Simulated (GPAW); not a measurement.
# A resonance of the F K edge of NaHF2 (R-3m) against bond length

The cell was scaled uniformly, with the atoms at fixed fractional places, and the F K spectrum of atom 2 (1 H at 1.13 Å and 3 Na at 2.32 Å (distorted tetrahedral, site symmetry 3m) at V × 1) was computed each time (GPAW, LDA, full core hole (charged cell), 16-atom cell with 6.1 Å between holes, 4×4×4 k points, dipole transitions, Gaussian full width 0.9 eV up to 4 eV, rising linearly to 3.5 eV at 25 eV). One of the maxima over 12 eV that can be followed through the series is drawn at random; its energy counts from each run's own zero, the lowest empty level, and is refined by a parabola through three grid points.

| volume | nearest distance R (Å) | maximum (eV) |
| --- | --- | --- |
| V × 0.94 | 1.110 | 17.83 |
| V × 0.97 | 1.122 | 17.53 |
| V × 1 | 1.133 | ? |
| V × 1.09 | 1.166 | 16.49 |

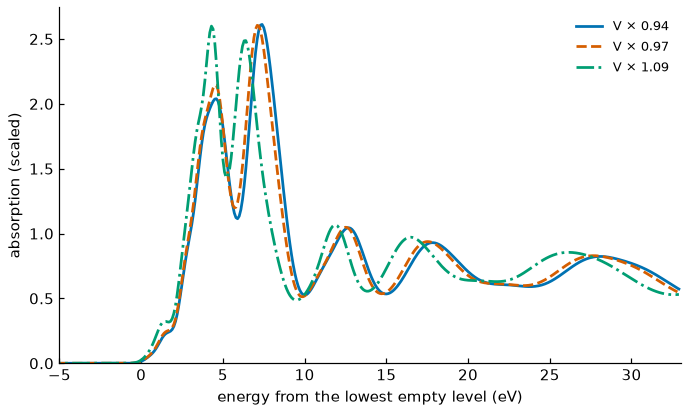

The spectra of the runs whose value is given.

**Question.** A scattering resonance should follow E = a + b/R². Fit this to the given rows and predict the maximum at V × 1.

With x = 1/R²: 0.81162, 0.79435 and 0.73553 Å⁻², mean 0.78050; the mean of E is 17.283 eV. Σ(x − x̄)(E − Ē) = 0.0561 and Σ(x − x̄)² = 0.003183, so b = 17.6 eV Å² and a = 17.283 − 17.6 × 0.78050 = 3.52 eV. The line passes the given rows within 0.00 eV. At R = 1.133 Å, x = 0.77900 and E = 17.26 eV. The run gives 17.25 eV: the interpolation misses by +0.01 eV, against a total move of 1.34 eV over the series. The offset a shouldn't be read as the rule's energy origin: the zero itself moves with volume. Over so small a range of R any smooth trend fits this form. The holes are only 6.1 Å apart, so the shape is probably not converged with cell size; no larger cell was run here. The mesh is coarse (0.28 Å⁻¹ between points), so small maxima may be mesh ripples.

Wall times in the study that this comes from, which may hold more runs than are used here (GPAW, LDA, NaHF2, cutoff 500 eV), all on 2 MPI ranks of Arm Neoverse V2, shared host:

| run | atoms | k-mesh | spectrum's k-mesh | empty bands | core hole | wall time |
| --- | --- | --- | --- | --- | --- | --- |
| SCF | 4 | 8×8×8 | – | – | – | 42 s |
| core-level spectrum | 16 | 3×3×3 | 4×4×4 | 117 | FCH | 3.4 min |
| core-level spectrum | 16 | 4×4×4 | 4×4×4 | 110 | FCH | 3.6 min |
| core-level spectrum | 16 | 4×4×4 | 4×4×4 | 113 | FCH | 3.8 min |
| core-level spectrum | 16 | 3×3×3 | 4×4×4 | 127 | FCH | 5.7 min |

[Hosts, paths, dates, database ids (printed as entryN), source tags and the programs' standing remarks are cut or masked in the printed files.]

[Lists of maxima count a maximum above −3 eV only where it reaches 4 % of the highest in the window and stands out from its surroundings by 2 % of it (1.5 % where it reaches 55 %); shoulders and weaker maxima are passed over, and of the rest the first, up to two pre-edge ones and the few strongest are named.]
